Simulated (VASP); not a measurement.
# LuNiC₂: crystal structure

LuNiC₂, orthorhombic, space group Amm2 (No. 38), with a = 3.448 Å, b = 4.459 Å and c = 5.916 Å. The picture shows the structure after relaxing cell and atoms with r²SCAN in VASP.

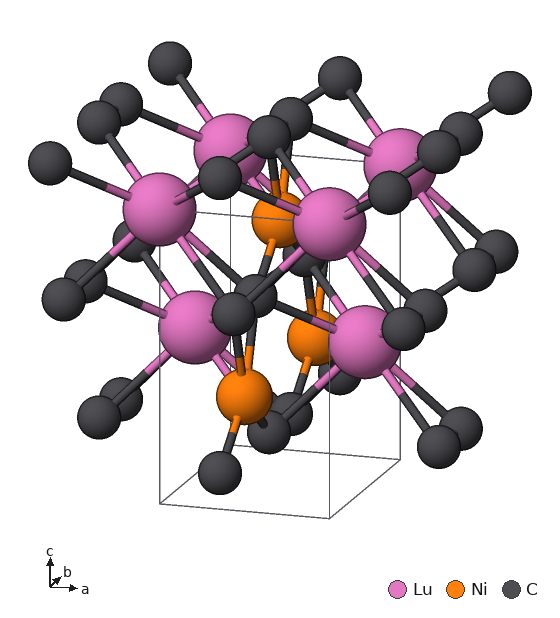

Thin lines mark the conventional cell. Atoms beyond the cell are drawn where they complete the neighbours of those inside.

**How many C atoms surround each Lu, and how far away?** Eight C, 2.56–2.60 Å away.

**How many C atoms surround each Ni, and how far away?** Four C, 1.91–1.96 Å away.

**And seen from C: to which atoms is it bound?** To one C, four Lu and two Ni.

Run time: 17 min on 4 MPI ranks of AMD EPYC 7R13 (Zen 3), shared host (VASP, cell relaxation, r2SCAN, spin-polarised, LuNiC2, 4 atoms, k-mesh 8×8×8, cutoff 560 eV).
